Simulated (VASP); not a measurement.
# Mo under strain, part 3 of 3

How does the pressure of Mo answer to a change of volume? The bands are shown for each cell. All runs use PBE. Left out of this account: 1 further run (self-consistent run: a reference on another mesh). The start is a cell from a database of measured crystal structures.

VASP 6.6.1; PBE; plane waves and PAW (Mo_sv).

Still holding for the runs below: Spin-orbit coupling is off here; it would split degenerate levels.

So far, pressure (GPa): step 2 (bands, cell as listed) 3.25; step 3 (cell volume +4.0 %) -6.73; step 4 (cell volume +8.0 %) -14.8; step 5 (bands, sheared, principal strains -2.0, -0.5, +2.5 %) 3.46; step 6 (cell volume -4.0 %) 15.5.

## Step 7: Bands, volume times 0.92

The cell is scaled evenly once more. A prediction first. A parabola through the 4 pressures of evenly scaled cells so far, P = 3.28 -277.5 t +549 t² GPa with t = ln(V/V₁) and V₁ the volume at scale 1, gives 30.23 GPa at t = -0.0834.

The input, INCAR:

```
SYSTEM = Mo
PREC = Accurate
ENCUT = 400
EDIFF = 1E-06
NELM = 100
ISMEAR = -1
SIGMA = 0.05
LREAL = .FALSE.
ALGO = Normal
GGA = PE
NBANDS = 18
LASPH = .TRUE.
LORBIT = 11
LWAVE = .FALSE.
LCHARG = .FALSE.
KPAR = 2
```

The input, POSCAR:

```
Mo
1.0
   -1.5302858480      1.5302858480      1.5302858480
    1.5302858480     -1.5302858480      1.5302858480
    1.5302858480      1.5302858480     -1.5302858480
Mo
1
Direct
    0.0000000000      0.0000000000      0.0000000000
```

The input, KPOINTS:

```
Automatic mesh
0
Gamma
17 17 17
0 0 0
```

The input, KPOINTS_OPT:

```
Line mode
16
Line-mode
Reciprocal
  0.00000000   0.00000000   0.00000000 GAMMA
  0.50000000  -0.50000000   0.50000000 H

  0.50000000  -0.50000000   0.50000000 H
  0.00000000   0.00000000   0.50000000 N

  0.00000000   0.00000000   0.50000000 N
  0.00000000   0.00000000   0.00000000 GAMMA

  0.00000000   0.00000000   0.00000000 GAMMA
  0.25000000   0.25000000   0.25000000 P

  0.25000000   0.25000000   0.25000000 P
  0.50000000  -0.50000000   0.50000000 H

  0.25000000   0.25000000   0.25000000 P
  0.00000000   0.00000000   0.50000000 N
```

The projector-augmented-wave data sets are Mo_sv (PBE family, release 64).

The run is started by

```sh
> mpirun -np 2 vasp_std
```

Log:

```text
[... set-up lines as in an earlier step ...]
 entering main loop
       N       E                     dE             d eps       ncg     rms          rms(c)
DAV:   1     0.838912279672E+02    0.83891E+02   -0.62328E+03  6078   0.661E+02
DAV:   2    -0.102007796548E+02   -0.94092E+02   -0.90023E+02  6704   0.227E+02
DAV:   3    -0.113790770217E+02   -0.11783E+01   -0.11742E+01  6878   0.254E+01
DAV:   4    -0.113812421566E+02   -0.21651E-02   -0.21651E-02  6588   0.124E+00
DAV:   5    -0.113812493618E+02   -0.72053E-05   -0.72035E-05  6618   0.656E-02    0.179E+01
DAV:   6    -0.108857772161E+02    0.49547E+00   -0.34243E-01  6196   0.690E+00    0.583E+00
DAV:   7    -0.108048668580E+02    0.80910E-01   -0.82973E-02  6456   0.337E+00    0.787E-01
DAV:   8    -0.108010224872E+02    0.38444E-02   -0.37354E-03  6420   0.564E-01    0.155E-01
DAV:   9    -0.108010697356E+02   -0.47248E-04   -0.44038E-05  7134   0.594E-02    0.901E-02
DAV:  10    -0.108010744176E+02   -0.46820E-05   -0.11460E-05  6498   0.346E-02    0.534E-03
DAV:  11    -0.108010750005E+02   -0.58286E-06   -0.12646E-07  3642   0.340E-03
   1 F= -.10801075E+02 E0= -.10798971E+02  d E =-.420753E-02
 Start KPOINTS_OPT (optional k-point list driver)
k-point batch [1-96\96]
       N       E                     dE             ncg
DAV:   1    -0.498954598401E+04   -0.53542E+05     3568
DAV:   2    -0.139998484860E+05   -0.90103E+04     3906
DAV:   3    -0.141117681714E+05   -0.11192E+03     3978
DAV:   4    -0.141119901066E+05   -0.22194E+00     3866
DAV:   5    -0.141119909004E+05   -0.79380E-03     3894
DAV:   6    -0.141119909051E+05   -0.47641E-05     3488
DAV:   7    -0.141119909053E+05   -0.21409E-06     3024
```

Wall time 10 s (2 MPI ranks of Intel Xeon Platinum 8488C (Sapphire Rapids), shared host); peak memory 0.28 GiB.

Parts of OUTCAR (step 7):

```text
   ENCUT  =  400.0 eV  29.40 Ry    5.42 a.u.   4.32  4.32  4.32*2*pi/ulx,y,z

   NELECT =      14.0000    total number of electrons

 E-fermi :  14.1295

 k-point     1 :       0.0000    0.0000    0.0000
  band No.  band energies     occupation
    ...
      4     -20.3089      2.00000
      5       6.5439      2.00000
      6      12.4940      2.00000
      7      12.4940      2.00000
      8      12.4940      2.00000
      9      15.8554      0.00000
     10      15.8554      0.00000
     11      28.9873      0.00000
     12      28.9873      0.00000
     13      28.9873      0.00000
    ...

  Total        2.7411586      2.7411586      2.7411586      0.0000000      0.0000000      0.0000000
  in kB      306.3846948    306.3846948    306.3846948      0.0000000      0.0000000      0.0000000
  external PRESSURE =     306.3846948 kB  Pullay stress =       0.0000000 kB

 POSITION                                       TOTAL-FORCE (eV/Angst)
 -----------------------------------------------------------------------------------
      0.00000      0.00000      0.00000         0.000000     -0.000000     -0.000000
 -----------------------------------------------------------------------------------
    total drift:                                0.000000      0.000000      0.000000

  FREE ENERGIE OF THE ION-ELECTRON SYSTEM (eV)
  ---------------------------------------------------
  free  energy   TOTEN  =       -10.8010750005 eV

  energy  without entropy=      -10.7968674665  energy(sigma->0) =      -10.79897123

[... 4 parts as in an earlier step ...]

[... 12 further parts left out ...]
```

This step gave:

```yaml
free_energy_toten: -10.80 eV
energy_at_zero_smearing: -10.80 eV
fermi_energy: 14.13 eV
pressure: 30.64 GPa
```

The electronic bands at the labelled points (eV, zero at the Fermi level; # counts the bands kept):

| point | #1 | #2 | #3 | #4 | #5 | #6 |
| --- | --- | --- | --- | --- | --- | --- |
| Γ | -7.59 | -1.64 | -1.64 | -1.64 | 1.73 | 1.73 |
| H | -6.24 | -6.24 | 4.41 | 4.41 | 4.41 | 9.69 |
| N | -5.96 | -3.93 | 1.81 | 1.92 | 2.52 | 5.29 |
| Γ | -7.59 | -1.64 | -1.64 | -1.64 | 1.73 | 1.73 |
| P | -2.90 | -2.90 | -2.90 | 2.66 | 2.66 | 10.49 |
| H | -6.24 | -6.24 | 4.41 | 4.41 | 4.41 | 9.69 |
| jump to P | -2.90 | -2.90 | -2.90 | 2.66 | 2.66 | 10.49 |
| N | -5.96 | -3.93 | 1.81 | 1.92 | 2.52 | 5.29 |

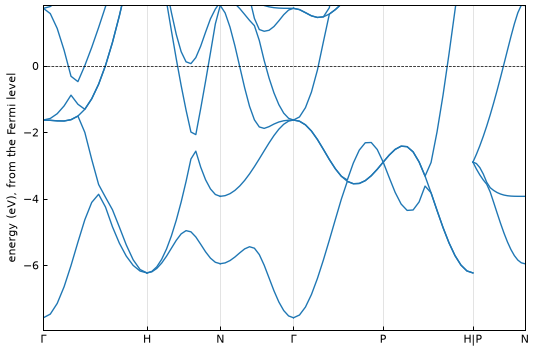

Electronic bands along the path.

 The pressure is 30.64 GPa. The parabola predicted 30.23 GPa, -0.40 GPa off.

## Step 8: The runs together

```
                                         cell      mesh  pressure (GPa)  gap (eV)
                               cell as listed  17×17×17            3.25      none
                            volume times 1.04  17×17×17           -6.73      none
                            volume times 1.08  17×17×17          -14.83      none
sheared, principal strains -2.0, -0.5, +2.5 %  17×17×17            3.46      none
                            volume times 0.96  17×17×17           15.53      none
                            volume times 0.92  17×17×17           30.64      none
```

## Step 9: Outcome

| Property | Result |
| --- | --- |
| pressure, cell as listed | 3.25 GPa |
| pressure, volume times 1.04 | -6.73 GPa |
| pressure, volume times 1.08 | -14.8 GPa |
| pressure, sheared, principal strains -2.0, -0.5, +2.5 % | 3.46 GPa |
| pressure, volume times 0.96 | 15.5 GPa |
| pressure, volume times 0.92 | 30.6 GPa |
| bulk modulus at the listed volume, shape and positions held | 279 GPa |

The slope of pressure against ln V at the listed volume gives a bulk modulus of 279 GPa at fixed shape and positions. Spin-orbit coupling is left out; it would split some degenerate bands.

[Lines on the potential files, build, host, timing and source positions are cut from VASP's logs without a mark.]

[Logs are printed without paths, hosts, clocks, repeated set-up lines and the standing remarks that a program may print on its own settings, such as how far it seeks lower states.]

[Hosts, paths, dates, database ids (printed as entryN), source tags and the programs' standing remarks are cut or masked in the printed files.]

[A measured line is paired with the nearest computed mode of its activity, which favours agreement.]

[In band tables of VASP the shares of atoms and orbitals are scaled to a sum of 1 inside the atoms' spheres.]
